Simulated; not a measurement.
# Co: 7 runs along one coordinate

System: Co (P6₃/mmc, 2 atoms in the cell).
Method: Kohn-Sham DFT of a periodic cell, PBEsol, all-electron LAPW, scalar-relativistic, spin-polarised.

The 7 runs differ only in the geometry, by an even scaling of the cell at fixed fractional positions. The structure derives from a Materials Project entry.

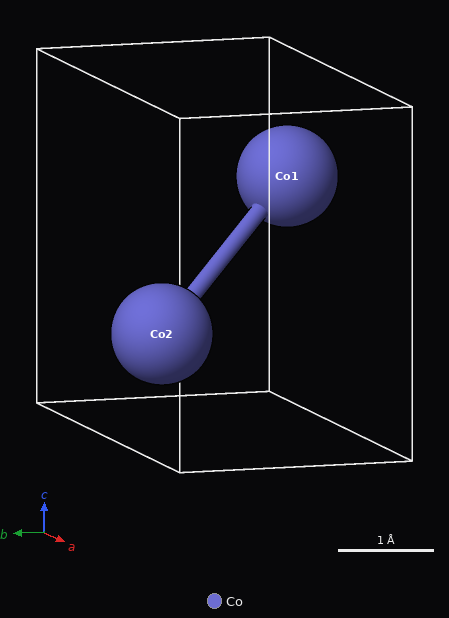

Figure 1. The structure of run 4 (ball-and-stick view of the cell of the calculation, seen at an oblique angle; atoms are numbered from 1 in the order of the input).

**Input of run 4**
```yaml
crystal:
  lattice:
    - [2.4719999032, 0.0, 0.0]
    - [-1.2359999516, 2.1408147143, 0.0]
    - [0.0, 0.0, 4.02114408]
  atoms:
    - { symbol: Co, position: [0.6666666667, 0.3333333333, 0.75], spin: 2.0 }
    - { symbol: Co, position: [0.3333333333, 0.6666666667, 0.25], spin: 2.0 }
kpoints:
  mp_grid: { grid: [12, 12, 7] }
scf:
  occupations: { method: fermi_dirac, width: 0.05 }
hamiltonian:
  xc: pbesol
  pseudopotentials: { kind: all_electron, lapw: { basis_error: 0.0005 } }
magnetization:
  spin_polarized: true
output:
  forces: true
  stress: true
  eigenvalues: true
```

Command:
```bash
dft run input.yaml --threads 2 --pin off --max-ram 6144MiB --backend cpu --events-out ev --progress --plain --runs-dir out
```

Run 3 differs from it as follows:
```diff
-    - [2.4719999032, 0.0, 0.0]
-    - [-1.2359999516, 2.1408147143, 0.0]
-    - [0.0, 0.0, 4.02114408]
+    - [2.4554087999, 0.0, 0.0]
+    - [-1.2277044, 2.1264463974, 0.0]
+    - [0.0, 0.0, 3.9941557227]
```

**Results, with one run withheld**

| run | volume per atom (Å³) | free energy per atom, from the lowest run given (meV) | pressure (GPa) |
| --- | --- | --- | --- |
| 1 | 10.002 | 8.17 | 9.01 |
| 2 | 10.215 | 0.00 | 3.43 |
| 3 | 10.427 | ? | ? |
| 4 | 10.640 | 3.64 | −5.84 |
| 5 | 10.853 | 14.07 | −9.79 |
| 6 | 11.066 | 29.48 | −13.33 |
| 7 | 11.279 | 49.34 | −16.52 |

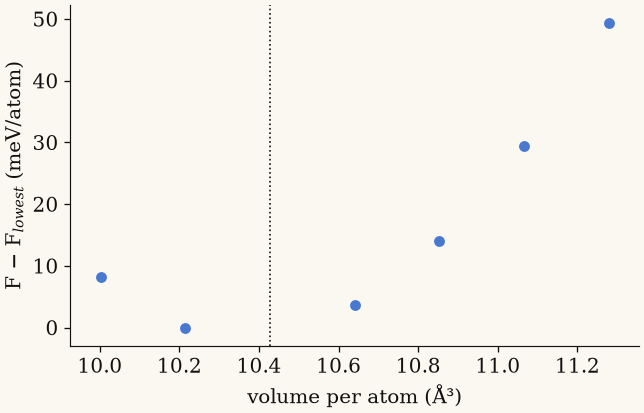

Figure 2. Free energy per atom of the runs given; the dotted line marks run 3.

Estimate the energy of run 3 from the others.

A cubic polynomial in V^(−2/3) (the Birch–Murnaghan form), fitted to the 6 runs given, misses them by at most 0.01 meV per atom. With x = V^(−2/3) − 0.20646 Å⁻², it reads F = 4.3769 − 3010.9 x + 3.8054e+05 x² + 3.3241e+05 x³ (meV per atom). At run 3 it gives −1.26 meV per atom, and the run itself gives −1.25. The slope of the fit gives a pressure −dF/dV of −1.44 GPa there, and the run prints −1.45 GPa. The fit has its minimum at 10.362 Å³ per atom, where V d²F/dV² gives 234 GPa. Cell shape and fractional positions are held, so this is the stiffness under even scaling; the relaxed bulk modulus wasn't computed.

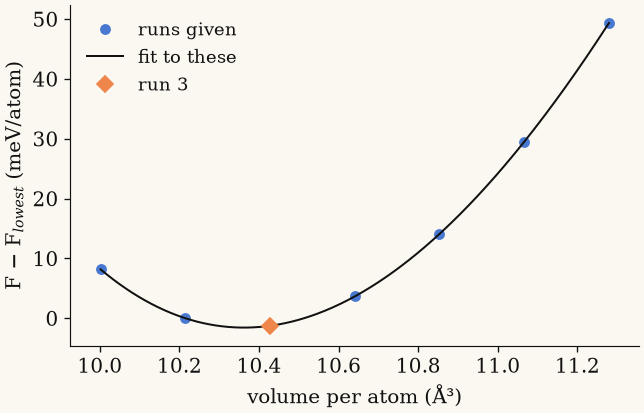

Figure 3. The fit and the withheld run.

**Output, shortened to warnings, some set-up lines, iterations and results (run 3)**
```
Basis set: ecut = 344.6556561315516 eV, 313 PW (Γ), exchange–correlation at level 2
Symmetry: 24 space group operations
k-points: 76 of 1008
Initial density: superposition of atomic densities (chi_scale 0.1, normalization cell)
[...]
SCF iter   1: F=—  HF=-75768.714072 eV  |F-HF|=—  |Δ(HF+E_count)|=         —  Δρ=2.01e-2 (↑2.01e-2 ↓2.00e-2)  dr2=1.08e-2  dr2_m=7.22e-2  M=3.198 μB ∫|m|=3.310 μB  β_m=0.30  …
SCF iter   2: F=—  HF=-75768.784168 eV  |F-HF|=—  |Δ(HF+E_count)|=   7.01e-2  Δρ=1.44e-2 (↑1.40e-2 ↓1.44e-2)  dr2=6.50e-3  dr2_m=3.65e-2  M=3.187 μB ∫|m|=3.333 μB  β_m=0.44  …
SCF iter   3: F=—  HF=-75768.844385 eV  |F-HF|=—  |Δ(HF+E_count)|=   6.02e-2  Δρ=6.48e-3 (↑6.32e-3 ↓6.48e-3)  dr2=1.66e-3  dr2_m=7.03e-3  M=3.151 μB ∫|m|=3.358 μB  β_m=0.44  …
SCF iter   4: F=—  HF=-75768.863213 eV  |F-HF|=—  |Δ(HF+E_count)|=   1.88e-2  Δρ=1.46e-3 (↑1.12e-3 ↓1.46e-3)  dr2=1.04e-4  dr2_m=2.79e-4  M=3.140 μB ∫|m|=3.391 μB  β_m=0.72  …
SCF iter   5: F=—  HF=-75768.865466 eV  |F-HF|=—  |Δ(HF+E_count)|=   2.25e-3  Δρ=2.11e-4 (↑1.49e-4 ↓2.11e-4)  dr2=2.84e-6  dr2_m=5.33e-6  M=3.145 μB ∫|m|=3.420 μB  β_m=0.76  …
SCF iter   6: F=—  HF=-75768.865530 eV  |F-HF|=—  |Δ(HF+E_count)|=   6.38e-5  Δρ=3.15e-5 (↑3.15e-5 ↓2.57e-5)  dr2=1.56e-7  dr2_m=1.05e-7  M=3.147 μB ∫|m|=3.426 μB  β_m=0.83  …
SCF iter   7: F=—  HF=-75768.865531 eV  |F-HF|=—  |Δ(HF+E_count)|=   1.69e-6  Δρ=8.90e-6 (↑3.71e-6 ↓8.90e-6)  dr2=9.17e-9  dr2_m=6.09e-9  M=3.147 μB ∫|m|=3.426 μB  β_m=0.88  …
SCF iter   8: F=—  HF=-75768.865531 eV  |F-HF|=—  |Δ(HF+E_count)|=   1.02e-7  Δρ=1.63e-6 (↑1.22e-6 ↓1.63e-6)  dr2=1.25e-10  dr2_m=3.51e-10  M=3.147 μB ∫|m|=3.426 μB  β_m=0.94 …
SCF iter   9: F=-75768.865531 eV  HF=-75768.865531 eV  |F-HF|=8.73e-11  |Δ(HF+E_count)|=   2.18e-9  Δρ=1.02e-7 (↑6.12e-8 ↓1.02e-7)  dr2=1.71e-12  dr2_m=8.26e-13  M=3.147 μB …
SCF 1 converged in 9 iterations: F = -75768.865531 eV  dr2 = 1.71e-12
SCF converged after 9 iterations
Magnetization: 3.1467 μB (18.5734 up, 15.4266 down)
Absolute magnetization: 3.4261 μB (∫|ρ↑−ρ↓|)
Spin contamination: 0.0458 ħ² per cell (⟨S²⟩ above its minimum at these occupations)
Per-site moments (μB) at R_I (Å): [(1.6205151605781616, 1.2245404509201494), (1.6205151605781616, 1.2245404509201494)]
Free energy (F): -75768.865531 eV
Harris-Foulkes:  -75768.865531 eV  (|F-HF|=8.73e-11)
Internal energy: -75768.849755 eV  (E = F + TS)
E sigma→0 (E₀):  -75768.857643 eV
Entropy (-TS):   -0.015776 eV (-7.888 meV/atom)
Fermi energy:    19.820522 eV
--- Per-component energies (eV) ---
  E_band       = -447.958181
  E_kinetic    = 76886.947919
  E_xc         = -3182.264157
  E_electrostatic = -149473.533517  (all electrons and nuclei)
  E_smearing   = -0.015776  (= −TS)
  E_closure    = 0.000000  (closes the sum)
  E_atoms      = -75750.878730  (free atoms, spherical and without spin; not in F)
  Σ components = -75768.865531   (vs F -75768.865531, Δ=0.00e0)
  Basis errors (estimates in eV, not in F): energy 9.3e-5 per atom: plane waves 8.6e-5 (6.2e-5 summed), levels above the bands 2.3e-89, relativity 3.1e-9, radial functions 7.4e-6, core shells 1.3e-9; eigenvalues (radial functions only) 1.0e-6; not estimated: angular momenta, meshes, grids; target …
--- Forces (eV/Å), atoms counted from 1 ---
  atom   1  Co    -0.00000000    -0.00000000     0.00000000
  atom   2  Co     0.00000000    -0.00000000     0.00000000
  max |Σ_I F_I| component: 1.39e-17 eV/Å
--- Stress (GPa, compression-positive) ---
       -0.500355      -0.000000      -0.000000
       -0.000000      -0.500355      -0.000000
       -0.000000      -0.000000      -3.351639
  P = ⅓ Tr σ = -1.4508 GPa (-14.508 kbar)
```

Time and hardware: 7 timed runs behind this (PBEsol single point; inputs of 2 atoms) needed 17 to 20 s of wall time each (median 19 s), on 2 threads of Intel Xeon Platinum 8375C (Ice Lake). The hosts were shared with other jobs. The program was a development build.
